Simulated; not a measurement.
# Cl_P in GaP: formation energy and charge states

Cl on a P site (Cl_P) in GaP (F4̄3m), in a supercell of 54 atoms. The total energies were computed with HSE06, at geometries from r²SCAN. Formation energies are given with chemical potentials of the pure elements. For P that is the P-rich limit. Other conditions shift all charge states alike, by an amount that depends on the compounds of Cl too. Each straight piece belongs to one charge state, whose charge is the slope; dots mark the transition levels.

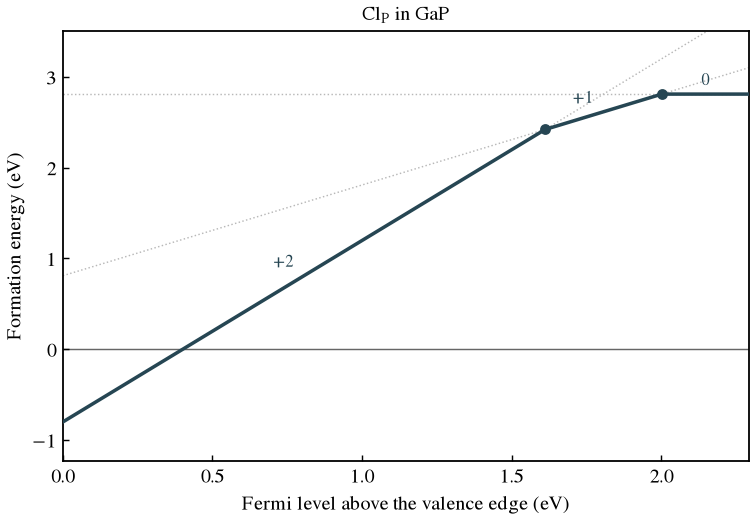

## Read from the plot

1. Which charge state is the lowest with the Fermi level 0.9 eV above the valence edge, and what does the defect cost there?
2. Where is the level ε(+1/0)?
3. Does it act as a donor or an acceptor when the Fermi level is in the middle of the gap?

## Answers

1. +2, at 1.00 eV.
2. 2.00 eV above the valence edge, which is 0.29 eV below the conduction edge.
3. As a donor: it is positively charged.

Where a line runs below zero the crystal would take up the defect until the Fermi level has moved. Charge states from +2 to −1 were run. In charge state −1 carriers would sit in a band of the host, so it is left out. Charged states carry corrections for the periodic images and the potential's zero, of up to 0.58 eV. The gap is 2.29 eV in HSE06. Cl is taken from the pure element. If one of its compounds is more stable under these conditions, the defect costs more, by the same amount in every charge state.

Wall times in the study that this comes from, which may hold more runs than are used here, on shared hosts:

| run | level | formula | atoms | charge | k-mesh | cutoff | hardware | wall time |
| --- | --- | --- | --- | --- | --- | --- | --- | --- |
| SCF and fields at the nuclei | HSE06, spin-polarised | Ga27P26Cl | 54 | -1 | 2×2×2 | 420 eV | 1 × NVIDIA GB200 (shared by up to 2 runs) with 32 threads of Arm Neoverse V2 | 76 s |
| SCF | HSE06 | Ga27P26Cl | 54 | 0 | 2×2×2 | 420 eV | 1 × NVIDIA GB200 (shared by up to 2 runs) with 32 threads of Arm Neoverse V2 | 27 s |
| SCF and fields at the nuclei | HSE06, spin-polarised | Ga27P26Cl | 54 | +1 | 2×2×2 | 420 eV | 1 × NVIDIA GB200 (shared by up to 2 runs) with 32 threads of Arm Neoverse V2 | 51 s |
| SCF | HSE06 | Ga27P26Cl | 54 | +2 | 2×2×2 | 420 eV | 1 × NVIDIA GB200 (shared by up to 2 runs) with 32 threads of Arm Neoverse V2 | 22 s |
| SCF | HSE06 | GaP | 54 | 0 | 2×2×2 | 420 eV | 1 × NVIDIA GB200 (shared by up to 2 runs) with 32 threads of Arm Neoverse V2 | 14 s |
| SCF | HSE06 | GaP | 2 | 0 | 6×6×6 | 420 eV | 1 × NVIDIA GB200 (shared by up to 2 runs) with 32 threads of Arm Neoverse V2 | 5.8 s |
| place-levels (post-processing) | HSE06 | Ga27P26Cl | 54 | 0 | – | – | 32 threads of Arm Neoverse V2 | 0.24 s |

Each time is that of one step. Some steps read the files of earlier runs, which need not all be listed here.
